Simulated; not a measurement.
# Na2Au: candidate structures, part 2 of 4

Aim: relax 2 candidate structures of Na2Au by the same steps and rank them by energy.

DFT PBE, scalar-relativistic, plane waves, PAW. The steps go on from the part before.

### Step 3. Relaxing cell and atoms (candidate A)

The input, input.yaml:

```yaml
crystal:
  lattice:
    - [-3.7085, 3.7085, 2.761]
    - [3.7085, -3.7085, 2.761]
    - [3.7085, 3.7085, -2.761]
  atoms:
    - { symbol: Na, position: [0.158, 0.658, 0.816] }
    - { symbol: Na, position: [0.658, 0.842, 0.5] }
    - { symbol: Na, position: [0.842, 0.342, 0.184] }
    - { symbol: Na, position: [0.342, 0.158, 0.5] }
    - { symbol: Au, position: [0.75, 0.75, 0.0] }
    - { symbol: Au, position: [0.25, 0.25, 0.0] }
basis:
  ecutwfc: 420
kpoints:
  mp_grid: { grid: [8, 8, 8] }
hamiltonian:
  xc: pbe
scf:
  occupations: { method: gaussian, width: 0.1 }
output:
  forces: true
  stress: true
  eigenvalues: true
relax:
  adjacent_minimum: "off"
  f_tol: 0.01
  max_steps: 80
  cell: { stress_tol: 0.05 }
```

Run with:

```console
$ dft run input.yaml --threads 1 --pin off --max-ram 2560MiB --backend cpu --events-out ev --progress --plain --runs-dir out
```

What it wrote:

```text
Warning: RAYON_NUM_THREADS=1 ignored (pool sized by the plan → 1); use --threads N
Engine: dft, x86_64-unknown-linux-gnu
Pseudopotentials: kind: paw
Pseudopotential: Na, paw, valence charge 9, recommended cutoff 420 eV (normal), Na.paw
Pseudopotential: Au, paw, valence charge 19, recommended cutoff 420 eV (normal), Au.paw
Functional definition: PBE
  parameter kappa = 0.804
  parameter beta = 0.06672455060314922
  exchange = pbe_x(kappa = kappa, mu = beta*pi^2/3)
  correlation = pbe_c(beta = beta)
Crystal: 6 atoms, lattice volume = 151.888 Å³
Basis set: ecut = 420 eV, 2977 PW (Γ), exchange–correlation on 80×80×80 points (8 copies of the dense FFT grid, shifted against one another)
Bands: 45, of which v1, the nominal top of the filled ones, is band 37 counted from 1 (36 counted from 0)
Symmetry: 16 space group operations
Space group: I4/mcm (ITA 140), of the structure as read, at distance tolerance 5.3e-5 Å
k-points: 59 of 512
Non-local potential: Na, projectors of the file, l = 0: 3, l = 1: 2, l = 2: 1
Non-local potential: Au, projectors of the file, l = 0: 3, l = 1: 2, l = 2: 2, l = 3: 1
PAW form: soft (Blöchl's): semilocal exchange-correlation on the pseudo side does not see the compensation charge
PAW one-centre angular grid: Na, 110 points (default); XC on 64 Gauss nodes
PAW one-centre angular grid: Au, 590 points (default); XC on 64 Gauss nodes
Initial density: superposition of atomic densities (neutral atoms: chi_scale 0, normalization atom), corrected by the library's trained network
Initial wavefunctions: pseudopotential atomic-orbital guess
Functional: x = pbe(κ = 0.804, μ = 0.2195149727645171), c = pbe(β = 0.06672455060314922)
SCF iter   1: F=—  HF=-32245.941835 eV  |F-HF|=—  |Δ(HF+E_count)|=         —  Δρ=1.58e-3  dr2=9.59e-3  ethr=1.77e-3  ⟨swp⟩=7.5  Hψ=10086  notcnv=0  defer=14
preconditioner: auto → Kerker (q_TF=auto, 2.420 Å⁻¹)  [metal: Δε(μ)=0.008 eV  Ē_g=6.996 eV  σ=0.100 eV  W_gap=0.04  n_scr=38 (ndim 8)  ℏωp=15.4 eV  f_vac=0.000  D(μ)=2.84/eV (n_scr^D=16)]
SCF iter   2: F=—  HF=-32245.942097 eV  |F-HF|=—  |Δ(HF+E_count)|=   2.62e-4  Δρ=7.56e-4  dr2=2.53e-3  ethr=1.30e-5  ⟨swp⟩=1.7  Hψ=3543  notcnv=0  defer=17
SCF iter   3: F=—  HF=-32245.941928 eV  |F-HF|=—  |Δ(HF+E_count)|=   1.69e-4  Δρ=3.55e-4  dr2=5.75e-4  ethr=3.42e-6  ⟨swp⟩=1.8  Hψ=2584  notcnv=0  defer=17
SCF iter   4: F=—  HF=-32245.941894 eV  |F-HF|=—  |Δ(HF+E_count)|=   3.46e-5  Δρ=1.05e-4  dr2=2.25e-5  ethr=7.77e-7  ⟨swp⟩=2.0  Hψ=3278  notcnv=0  defer=17
SCF iter   5: F=—  HF=-32245.941889 eV  |F-HF|=—  |Δ(HF+E_count)|=   4.36e-6  Δρ=4.24e-5  dr2=3.85e-6  ethr=3.04e-8  ⟨swp⟩=2.0  Hψ=3280  notcnv=0  defer=17
SCF iter   6: F=—  HF=-32245.941890 eV  |F-HF|=—  |Δ(HF+E_count)|=   3.83e-7  Δρ=1.52e-5  dr2=4.86e-7  ethr=5.20e-9  ⟨swp⟩=2.0  Hψ=3993  notcnv=0  defer=17
SCF iter   7: F=—  HF=-32245.941890 eV  |F-HF|=—  |Δ(HF+E_count)|=   3.97e-8  Δρ=6.22e-6  dr2=1.69e-7  ethr=1.35e-10  ⟨swp⟩=9.9  Hψ=11168  notcnv=0
SCF iter   8: F=-32245.941890 eV  HF=-32245.941890 eV  |F-HF|=1.09e-11  |Δ(HF+E_count)|=   2.92e-8  Δρ=1.73e-6  dr2=7.60e-9  ethr=1.35e-10  ⟨swp⟩=4.4  Hψ=8411  notcnv=0
SCF 1 converged in 8 iterations: F = -32245.941890 eV  dr2 = 7.60e-9
relax step   1: F+E_penalty+E_count = -32245.94188974 eV  Δ(F+E_penalty+E_count) = +0.000e0 eV  max|allowed force component| = 1.678e-1 eV/Å  Δτ_max = 0.0000 Å  P = +0.312 GPa  Ω = 151.888 Å³  (8 SCF iters, dr2 threshold 1.00e-7 eV, accepted)
Crystal: 6 atoms, lattice volume = 153.348 Å³
Basis set: ecut = 420 eV, 3017 PW (Γ), exchange–correlation on 80×80×80 points (8 copies of the dense FFT grid, shifted against one another)
Initial density: handed on by an earlier stage of this run
Initial wavefunctions: those handed on with the density
iter 1 solved again at ethr=1.30e-4 eV; its pass at ethr=3.10e-3 eV (dr2=9.59e-2 eV) is discarded
SCF iter   1: F=—  HF=-32246.039341 eV  |F-HF|=—  |Δ(HF+E_count)|=         —  Δρ=7.15e-3  dr2=9.76e-2  ethr=1.30e-4  ⟨swp⟩=1.1  Hψ=11740  notcnv=0
preconditioner: auto → Kerker (q_TF=auto, 2.416 Å⁻¹)  [metal: Δε(μ)=0.016 eV  Ē_g=7.033 eV  σ=0.100 eV  W_gap=0.09  n_scr=38 (ndim 8)  ℏωp=15.3 eV  f_vac=0.000  D(μ)=2.28/eV (n_scr^D=12)]
SCF iter   2: F=—  HF=-32246.018425 eV  |F-HF|=—  |Δ(HF+E_count)|=   2.09e-2  Δρ=4.12e-3  dr2=4.21e-2  ethr=1.30e-4  ⟨swp⟩=1.0  Hψ=2655  notcnv=0
SCF iter   3: F=—  HF=-32246.003492 eV  |F-HF|=—  |Δ(HF+E_count)|=   1.49e-2  Δρ=7.28e-4  dr2=2.76e-3  ethr=5.69e-5  ⟨swp⟩=2.3  Hψ=3936  notcnv=0
SCF iter   4: F=—  HF=-32246.002798 eV  |F-HF|=—  |Δ(HF+E_count)|=   6.94e-4  Δρ=3.74e-4  dr2=4.19e-4  ethr=3.73e-6  ⟨swp⟩=1.8  Hψ=2725  notcnv=0
SCF iter   5: F=—  HF=-32246.002675 eV  |F-HF|=—  |Δ(HF+E_count)|=   1.23e-4  Δρ=9.80e-5  dr2=2.43e-5  ethr=5.66e-7  ⟨swp⟩=2.6  Hψ=4101  notcnv=0
SCF iter   6: F=—  HF=-32246.002680 eV  |F-HF|=—  |Δ(HF+E_count)|=   5.50e-6  Δρ=2.98e-5  dr2=2.42e-6  ethr=3.28e-8  ⟨swp⟩=2.2  Hψ=3659  notcnv=0
SCF iter   7: F=-32246.002681 eV  HF=-32246.002681 eV  |F-HF|=4.98e-8  |Δ(HF+E_count)|=   5.19e-7  Δρ=9.22e-6  dr2=1.63e-7  ethr=8.11e-10  ⟨swp⟩=6.4  Hψ=10191  notcnv=0
SCF 2 converged in 7 iterations: F = -32246.002681 eV  dr2 = 1.63e-7
relax step   2: F+E_penalty+E_count = -32246.00268090 eV  Δ(F+E_penalty+E_count) = -6.079e-2 eV  max|allowed force component| = 8.921e-2 eV/Å  Δτ_max = 0.0649 Å  P = +0.055 GPa  Ω = 153.348 Å³  energy of the carried Pulay correction = -1.376e-4 eV  (7 SCF iters, dr2 threshold 6.00e-7 eV, accepted)
Crystal: 6 atoms, lattice volume = 153.513 Å³
iter 1 solved again at ethr=9.71e-5 eV; its pass at ethr=3.10e-3 eV (dr2=7.19e-2 eV) is discarded
SCF iter   1: F=—  HF=-32246.060402 eV  |F-HF|=—  |Δ(HF+E_count)|=         —  Δρ=7.51e-3  dr2=7.35e-2  ethr=9.71e-5  ⟨swp⟩=1.2  Hψ=11769  notcnv=0
preconditioner: auto → Kerker (q_TF=auto, 2.416 Å⁻¹)  [metal: Δε(μ)=0.014 eV  Ē_g=7.020 eV  σ=0.100 eV  W_gap=0.08  n_scr=34 (ndim 8)  ℏωp=15.3 eV  f_vac=0.000  D(μ)=1.90/eV (n_scr^D=12)]
SCF iter   2: F=—  HF=-32246.041819 eV  |F-HF|=—  |Δ(HF+E_count)|=   1.86e-2  Δρ=4.31e-3  dr2=3.26e-2  ethr=9.71e-5  ⟨swp⟩=1.0  Hψ=2655  notcnv=0
SCF iter   3: F=—  HF=-32246.028374 eV  |F-HF|=—  |Δ(HF+E_count)|=   1.34e-2  Δρ=7.33e-4  dr2=2.09e-3  ethr=4.40e-5  ⟨swp⟩=2.0  Hψ=3967  notcnv=0
SCF iter   4: F=—  HF=-32246.027866 eV  |F-HF|=—  |Δ(HF+E_count)|=   5.09e-4  Δρ=3.27e-4  dr2=2.91e-4  ethr=2.82e-6  ⟨swp⟩=1.8  Hψ=2726  notcnv=0
SCF iter   5: F=—  HF=-32246.027774 eV  |F-HF|=—  |Δ(HF+E_count)|=   9.15e-5  Δρ=1.08e-4  dr2=2.54e-5  ethr=3.93e-7  ⟨swp⟩=2.2  Hψ=4317  notcnv=0
SCF iter   6: F=—  HF=-32246.027785 eV  |F-HF|=—  |Δ(HF+E_count)|=   1.04e-5  Δρ=3.43e-5  dr2=2.78e-6  ethr=3.44e-8  ⟨swp⟩=2.1  Hψ=3998  notcnv=0
SCF iter   7: F=-32246.027786 eV  HF=-32246.027786 eV  |F-HF|=2.73e-8  |Δ(HF+E_count)|=   1.59e-6  Δρ=1.12e-5  dr2=2.60e-7  ethr=8.11e-10  ⟨swp⟩=6.5  Hψ=10299  notcnv=0
SCF 3 converged in 7 iterations: F = -32246.027786 eV  dr2 = 2.60e-7
relax step   3: F+E_penalty+E_count = -32246.02778617 eV  Δ(F+E_penalty+E_count) = -2.511e-2 eV  max|allowed force component| = 1.155e-2 eV/Å  Δτ_max = 0.0724 Å  P = +0.137 GPa  Ω = 153.513 Å³  energy of the carried Pulay correction = -1.531e-4 eV  (7 SCF iters, dr2 threshold 6.00e-7 eV, accepted)
Crystal: 6 atoms, lattice volume = 155.075 Å³
iter 1 solved again at ethr=1.12e-5 eV; its pass at ethr=3.10e-3 eV (dr2=8.27e-3 eV) is discarded
SCF iter   1: F=—  HF=-32246.031918 eV  |F-HF|=—  |Δ(HF+E_count)|=         —  Δρ=2.08e-3  dr2=9.99e-3  ethr=1.12e-5  ⟨swp⟩=2.0  Hψ=10136  notcnv=0
preconditioner: auto → Kerker (q_TF=auto, 2.412 Å⁻¹)  [metal: Δε(μ)=0.017 eV  Ē_g=6.966 eV  σ=0.100 eV  W_gap=0.10  n_scr=38 (ndim 8)  ℏωp=15.2 eV  f_vac=0.001  D(μ)=1.83/eV (n_scr^D=12)]
SCF iter   2: F=—  HF=-32246.029774 eV  |F-HF|=—  |Δ(HF+E_count)|=   2.14e-3  Δρ=1.14e-3  dr2=3.53e-3  ethr=1.12e-5  ⟨swp⟩=1.0  Hψ=2655  notcnv=0
SCF iter   3: F=—  HF=-32246.028655 eV  |F-HF|=—  |Δ(HF+E_count)|=   1.12e-3  Δρ=2.42e-4  dr2=3.67e-4  ethr=4.76e-6  ⟨swp⟩=2.6  Hψ=3726  notcnv=0
SCF iter   4: F=—  HF=-32246.028535 eV  |F-HF|=—  |Δ(HF+E_count)|=   1.20e-4  Δρ=9.92e-5  dr2=4.11e-5  ethr=4.96e-7  ⟨swp⟩=2.2  Hψ=3121  notcnv=0
SCF iter   5: F=—  HF=-32246.028516 eV  |F-HF|=—  |Δ(HF+E_count)|=   1.90e-5  Δρ=4.17e-5  dr2=3.21e-6  ethr=5.55e-8  ⟨swp⟩=2.9  Hψ=4247  notcnv=0
SCF iter   6: F=—  HF=-32246.028516 eV  |F-HF|=—  |Δ(HF+E_count)|=   6.73e-7  Δρ=1.51e-5  dr2=6.09e-7  ethr=4.33e-9  ⟨swp⟩=2.0  Hψ=4093  notcnv=0
SCF iter   7: F=—  HF=-32246.028516 eV  |F-HF|=—  |Δ(HF+E_count)|=   1.63e-7  Δρ=5.62e-6  dr2=9.99e-8  ethr=8.23e-10  ⟨swp⟩=2.3  Hψ=4044  notcnv=0
SCF iter   8: F=-32246.028516 eV  HF=-32246.028516 eV  |F-HF|=1.68e-9  |Δ(HF+E_count)|=   2.13e-8  Δρ=1.84e-6  dr2=6.48e-9  ethr=1.08e-10  ⟨swp⟩=4.4  Hψ=7906  notcnv=0
SCF 4 converged in 8 iterations: F = -32246.028516 eV  dr2 = 6.48e-9
relax step   4: F+E_penalty+E_count = -32246.02851575 eV  Δ(F+E_penalty+E_count) = -7.296e-4 eV  max|allowed force component| = 5.345e-4 eV/Å  Δτ_max = 0.0169 Å  P = -0.074 GPa  Ω = 155.075 Å³  energy of the carried Pulay correction = -2.987e-4 eV  (8 SCF iters, dr2 threshold 8.02e-8 eV, accepted)
Crystal: 6 atoms, lattice volume = 154.629 Å³
iter 1 solved again at ethr=4.16e-7 eV; its pass at ethr=3.10e-3 eV (dr2=3.08e-4 eV) is discarded
SCF iter   1: F=—  HF=-32246.028799 eV  |F-HF|=—  |Δ(HF+E_count)|=         —  Δρ=3.52e-4  dr2=4.46e-4  ethr=4.16e-7  ⟨swp⟩=2.3  Hψ=10843  notcnv=0
preconditioner: auto → Kerker (q_TF=auto, 2.413 Å⁻¹)  [metal: Δε(μ)=0.043 eV  Ē_g=6.919 eV  σ=0.100 eV  W_gap=0.24  n_scr=34 (ndim 8)  ℏωp=15.2 eV  f_vac=0.001  D(μ)=1.86/eV (n_scr^D=12)]
SCF iter   2: F=—  HF=-32246.028720 eV  |F-HF|=—  |Δ(HF+E_count)|=   7.95e-5  Δρ=1.59e-4  dr2=1.05e-4  ethr=4.16e-7  ⟨swp⟩=2.0  Hψ=3174  notcnv=0
SCF iter   3: F=—  HF=-32246.028685 eV  |F-HF|=—  |Δ(HF+E_count)|=   3.47e-5  Δρ=6.15e-5  dr2=2.12e-5  ethr=1.42e-7  ⟨swp⟩=1.7  Hψ=2745  notcnv=0
SCF iter   4: F=—  HF=-32246.028660 eV  |F-HF|=—  |Δ(HF+E_count)|=   2.47e-5  Δρ=2.27e-5  dr2=1.16e-6  ethr=2.87e-8  ⟨swp⟩=2.0  Hψ=3172  notcnv=0
SCF iter   5: F=—  HF=-32246.028663 eV  |F-HF|=—  |Δ(HF+E_count)|=   2.41e-6  Δρ=8.93e-6  dr2=1.32e-7  ethr=1.57e-9  ⟨swp⟩=2.6  Hψ=4346  notcnv=0
SCF iter   6: F=-32246.028663 eV  HF=-32246.028663 eV  |F-HF|=2.63e-9  |Δ(HF+E_count)|=   2.38e-8  Δρ=2.59e-6  dr2=1.12e-8  ethr=2.63e-11  ⟨swp⟩=4.7  Hψ=9007  notcnv=0
SCF 5 converged in 6 iterations: F = -32246.028663 eV  dr2 = 1.12e-8
relax step   5: F+E_penalty+E_count = -32246.02866284 eV  Δ(F+E_penalty+E_count) = -1.471e-4 eV  max|allowed force component| = 3.026e-5 eV/Å  Δτ_max = 0.0012 Å  P = -0.003 GPa  Ω = 154.629 Å³  energy of the carried Pulay correction = -2.573e-4 eV  (6 SCF iters, dr2 threshold 1.94e-8 eV, accepted)
Initial wavefunctions: pseudopotential atomic-orbital guess (no wavefunctions were taken with the density)
iter 1 solved again at ethr=1.11e-7 eV; its pass at ethr=3.10e-3 eV (dr2=8.21e-5 eV) is discarded
SCF iter   1: F=—  HF=-32246.026328 eV  |F-HF|=—  |Δ(HF+E_count)|=         —  Δρ=3.19e-4  dr2=3.89e-6  ethr=1.11e-7  ⟨swp⟩=3.1  Hψ=16170  notcnv=0
preconditioner: auto → Kerker (q_TF=auto, 2.413 Å⁻¹)  [metal: Δε(μ)=0.043 eV  Ē_g=6.930 eV  σ=0.100 eV  W_gap=0.24  n_scr=34 (ndim 8)  ℏωp=15.2 eV  f_vac=0.001  D(μ)=1.85/eV (n_scr^D=12)]
SCF iter   2: F=—  HF=-32246.028267 eV  |F-HF|=—  |Δ(HF+E_count)|=   1.94e-3  Δρ=1.62e-4  dr2=9.35e-7  ethr=5.26e-9  ⟨swp⟩=2.0  Hψ=4136  notcnv=0
SCF iter   3: F=—  HF=-32246.028893 eV  |F-HF|=—  |Δ(HF+E_count)|=   6.26e-4  Δρ=7.76e-6  dr2=1.84e-8  ethr=1.26e-9  ⟨swp⟩=2.0  Hψ=4375  notcnv=0
SCF iter   4: F=—  HF=-32246.028894 eV  |F-HF|=—  |Δ(HF+E_count)|=   1.24e-6  Δρ=1.52e-6  dr2=5.49e-9  ethr=2.49e-11  ⟨swp⟩=2.0  Hψ=4107  notcnv=0
SCF iter   5: F=—  HF=-32246.028894 eV  |F-HF|=—  |Δ(HF+E_count)|=   8.88e-9  Δρ=7.00e-7  dr2=2.20e-9  ethr=7.42e-12  ⟨swp⟩=2.6  Hψ=4157  notcnv=0
SCF iter   6: F=—  HF=-32246.028894 eV  |F-HF|=—  |Δ(HF+E_count)|=  2.11e-10  Δρ=2.94e-7  dr2=4.01e-10  ethr=2.97e-12  ⟨swp⟩=2.1  Hψ=3233  notcnv=0
SCF iter   7: F=—  HF=-32246.028894 eV  |F-HF|=—  |Δ(HF+E_count)|=  1.46e-11  Δρ=9.96e-8  dr2=7.80e-11  ethr=1.00e-12  ⟨swp⟩=1.3  Hψ=2678  notcnv=0
SCF iter   8: F=-32246.028894 eV  HF=-32246.028894 eV  |F-HF|=2.18e-11  |Δ(HF+E_count)|=  7.28e-12  Δρ=5.40e-8  dr2=2.18e-11  ethr=1.00e-12  ⟨swp⟩=4.3  Hψ=7279  notcnv=0
SCF 6 converged in 8 iterations: F = -32246.028894 eV  dr2 = 2.18e-11
relax step   6: F+E_penalty+E_count = -32246.02889412 eV  Δ(F+E_penalty+E_count) = -2.313e-4 eV  max|allowed force component| = 1.643e-5 eV/Å  Δτ_max = 0.0000 Å  P = -0.005 GPa  Ω = 154.629 Å³  stress off target by 5.20e-3 GPa  SCF on the basis re-selected at this cell (its energy is not comparable with the rows above)  (8 SCF iters)
basis re-selected at this cell: Δ(F+E_penalty+E_count) = -2.313e-4 eV, ΔP = -0.001 GPa vs the last step (what re-selecting the basis moved, of the pressure what is left beyond the Pulay correction that the steps carried, after the strain that the cell walked since its last selection, with what the two solves' SCF thresholds leave and, on support functions, any second-order correction that the steps lacked; it is no measure of the basis error at this ecutwfc). This SCF's stress stands 5.20e-3 GPa from its target on what of the cell is left free (relax.cell.stress_tol is 5.00e-2 GPa) and its largest allowed force component is 1.64e-5 eV/Å (relax.f_tol is 1.00e-2 eV/Å): within both
SCF converged after 8 iterations
Free energy (F): -32246.028894 eV
Harris-Foulkes:  -32246.028894 eV  (|F-HF|=2.18e-11)
Internal energy: -32246.019634 eV  (E = F + TS)
E sigma→0 (E₀):  -32246.024264 eV
Entropy (-TS):   -0.009260 eV (-1.543 meV/atom)
Fermi energy:    6.399110 eV
--- Per-component energies (eV) ---
  E_band       = -1730.369316
  E_kinetic    = 1693.973530
  E_local      = -11605.177761  (includes V_loc(G=0)·N_el)
  E_nonlocal   = 605.849186
  E_hartree    = 4604.213826
  E_xc         = -612.028322
  E_vxc        = -750.644190  (∫ρ·V_xc dr)
  E_paw        = -20465.265823  (= ΣΔE_a)
  E_vpaw       = -882.800713  (= ΣTr[D̂ρ^β])
  E_aug_tail   = 0.002704  (compensation charges beyond the density's cutoff)
  E_ewald      = -6467.586975
  E_smearing   = -0.009260  (= −TS)
  E_closure    = 0.000000  (closes the sum)
  Σ components = -32246.028894   (vs F -32246.028894, Δ=0.00e0)
--- Forces (eV/Å), atoms counted from 1 ---
  atom   1  Na    -0.00001643    -0.00001643     0.00000000
  atom   2  Na     0.00001643    -0.00001643     0.00000000
  atom   3  Na     0.00001643     0.00001643     0.00000000
  atom   4  Na    -0.00001643     0.00001643     0.00000000
  atom   5  Au     0.00000000    -0.00000000     0.00000000
  atom   6  Au    -0.00000000    -0.00000000     0.00000000
  max |Σ_I F_I| component: 3.04e-18 eV/Å
--- Stress (GPa, compression-positive) ---
       -0.004174       0.000000       0.000000
        0.000000      -0.004174       0.000000
        0.000000      -0.000000      -0.005202
  P = ⅓ Tr σ = -0.0045 GPa (-0.045 kbar)
--- Band table (eV; the first three rows and the last of 59) ---
  k-point 0: bands = ["-98.9190", "-98.9142", "-50.4199", "-50.3460", "-50.3460", "-50.3347", "-50.3347", "-50.2894", "-46.1514", "-46.1497", "-46.1462", "-46.1462", "-18.1173", "-18.1173", "-18.1128", "-18.1076", "-18.0864", "-18.0864", "-18.0752", "-18.0615", "-18.0362", "-18.0362", "-18.0311", "-18.0259", "0.2168", "1.5860", "1.6955", "1.6955", "2.1937", "2.4194", "2.7046", "2.7421", "3.2074", "3.5104", "3.5104", "7.1445", "7.2761", "7.2761", "7.7449", "8.1203", "9.0673", "9.0673", "9.5498", "10.2023", "11.3809"]
  k-point 1: bands = ["-98.9190", "-98.9142", "-50.4199", "-50.3460", "-50.3460", "-50.3347", "-50.3347", "-50.2894", "-46.1513", "-46.1497", "-46.1463", "-46.1462", "-18.1178", "-18.1174", "-18.1119", "-18.1078", "-18.0868", "-18.0863", "-18.0744", "-18.0619", "-18.0368", "-18.0365", "-18.0308", "-18.0261", "0.2465", "1.6298", "1.6931", "1.7059", "2.2073", "2.4085", "2.7091", "2.7339", "3.1882", "3.5104", "3.5104", "6.1873", "7.3517", "7.6686", "7.9906", "8.0100", "8.8120", "9.4055", "9.7860", "10.6086", "11.2205"]
  k-point 2: bands = ["-98.9190", "-98.9142", "-50.4199", "-50.3460", "-50.3460", "-50.3347", "-50.3347", "-50.2894", "-46.1511", "-46.1498", "-46.1464", "-46.1462", "-18.1188", "-18.1177", "-18.1106", "-18.1068", "-18.0885", "-18.0859", "-18.0724", "-18.0629", "-18.0380", "-18.0371", "-18.0301", "-18.0267", "0.3164", "1.6875", "1.7316", "1.7553", "2.2551", "2.3829", "2.7122", "2.7198", "3.1458", "3.5103", "3.5104", "5.1917", "7.4411", "7.6135", "7.8174", "8.4435", "8.5026", "10.0579", "10.1739", "10.9188", "11.2605"]
  k-point 58: bands = ["-98.9190", "-98.9142", "-50.4199", "-50.3461", "-50.3461", "-50.3347", "-50.3347", "-50.2894", "-46.1499", "-46.1499", "-46.1468", "-46.1466", "-18.1293", "-18.1097", "-18.1092", "-18.0960", "-18.0960", "-18.0889", "-18.0669", "-18.0669", "-18.0500", "-18.0302", "-18.0302", "-18.0264", "0.5120", "1.7590", "1.7590", "2.2002", "2.4324", "2.5912", "2.6409", "2.7535", "2.9210", "3.5102", "3.5102", "5.1552", "5.1552", "6.3733", "6.5718", "7.1398", "11.1277", "11.1277", "11.5645", "11.6327", "13.2374"]
--- Relaxed structure (5 steps of the walk, 5 accepted, 1 SCFs on fresh bases) ---
  F+E_penalty+E_count = -32246.02889412 eV   max|allowed force component| = 1.643e-5 eV/Å   (the final SCF, on the basis selected at the relaxed cell)
  cell:  # Å, volume = 154.6294 Å³
    - [-3.681357954207723, 3.681357954207723, 2.852437143068565]
    - [3.681357954207723, -3.681357954207723, 2.852437143068565]
    - [3.681357954207723, 3.681357954207723, -2.852437143068565]
  atoms:
    - { symbol: Na, position: [0.17259573898914568, 0.6725957389891457, 0.8451914779782912] }
    - { symbol: Na, position: [0.6725957389891456, 0.8274042610108543, 0.49999999999999994] }
    - { symbol: Na, position: [0.8274042610108543, 0.3274042610108543, 0.15480852202170872] }
    - { symbol: Na, position: [0.32740426101085435, 0.1725957389891456, 0.49999999999999994] }
    - { symbol: Au, position: [0.75, 0.75, 9.379754537030224e-19] }
    - { symbol: Au, position: [0.24999999999999997, 0.24999999999999997, 9.379754537030226e-19] }
```

Wall time 2 min (1 thread of Intel Xeon Platinum 8375C at 2.90GHz (Ice Lake), shared host); peak memory 0.63 GiB.

Relaxation path:

| step | energy from step 1 (eV/cell) | largest force component (eV/Å) | pressure (GPa) | volume (Å³) |
| --- | --- | --- | --- | --- |
| 1 | 0.0000 | 0.1678 | 0.31 | 151.89 |
| 2 | -0.0608 | 0.0892 | 0.05 | 153.35 |
| 3 | -0.0859 | 0.0115 | 0.14 | 153.51 |
| 4 | -0.0866 | 0.0005 | -0.07 | 155.08 |
| 5 | -0.0868 | 0.0000 | 0.00 | 154.63 |
| 6 | -0.0870 | 0.0000 | 0.00 | 154.63 |

Step 1 is the start. Step 6 repeats the geometry before it on a plane-wave basis chosen anew for that cell, so its energy need not be comparable with the rows above.

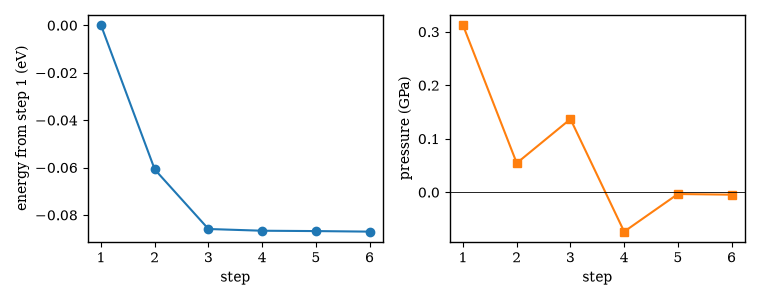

Energy and pressure along the relaxation.

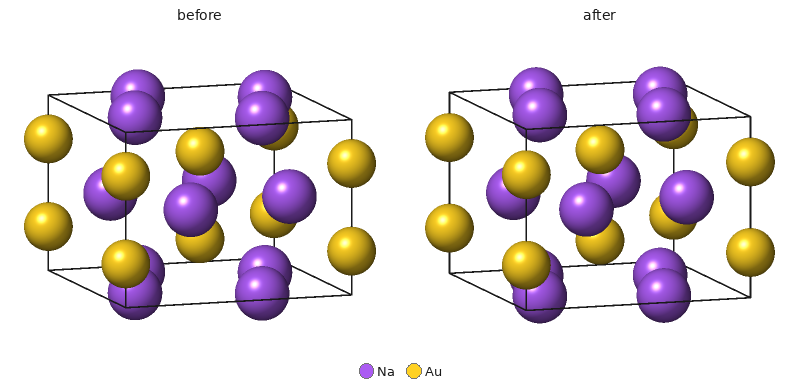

The structure before (left) and after (right) the relaxation, drawn at the same scale.

Lengths and angles in the start's conventional setting:

|  | before | after | change |
| --- | --- | --- | --- |
| a (Å) | 7.417 | 7.363 | -0.7 % |
| b (Å) | 7.417 | 7.363 | -0.7 % |
| c (Å) | 5.522 | 5.705 | +3.3 % |
| volume (Å³/atom) | 25.31 | 25.77 | +1.8 % |
| shortest distance (Å) | 2.761 | 2.852 | +3.3 % |
| space group (0.01 Å) | I4/mcm | I4/mcm | same |

The run keeps the 16 symmetry operations of the start, so it could not have lowered the symmetry.

[end of part 2 of 4]
